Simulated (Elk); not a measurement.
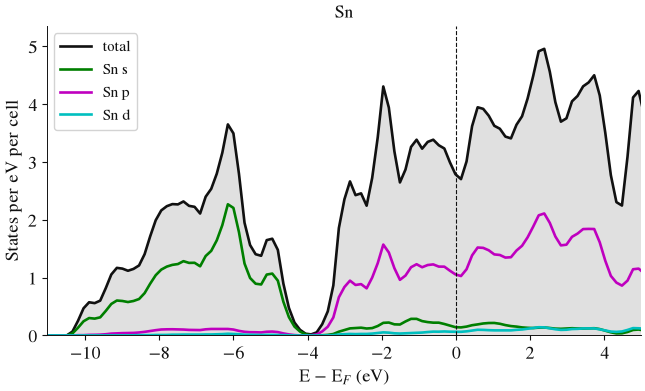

Density of states. Energies are counted from the Fermi level. The partial curves are projected inside the muffin-tin spheres; the rest of the total lies in parts that aren't drawn and between the spheres.

The material is a slab of Sn, 5 atoms in the cell, the (1 1 0) slab of Sn, cut from the database cell, not relaxed.

Computed with Elk: LDA, all-electron APW+lo, no spin polarisation, no spin-orbit coupling, 6×6×1 k mesh in the self-consistent step, Fermi-Dirac smearing of 0.05 eV.

### What is the density of states at the Fermi level?

It is a metal. The density of states at the Fermi level is about 2.8 per eV and cell (mean within 0.25 eV), or 0.57 per atom.

### Which states dominate at the Fermi level?

By projected weight, the states within 0.3 eV of the Fermi level are Sn p (83 %).

The density of states comes from the program's own step for it, whose mesh and broadening can differ from those of the self-consistent step. Spin-orbit coupling is left out, which matters for Sn. The k mesh is thin for a metal, so its Fermi level is uncertain by some hundredths of an eV.

The Elk run behind this (5 atoms in its input) took 46 s of wall time on 8 threads of Arm Neoverse V2. Launch command: `OMP_NUM_THREADS=8 elk`. The host was shared, so the time is rough.
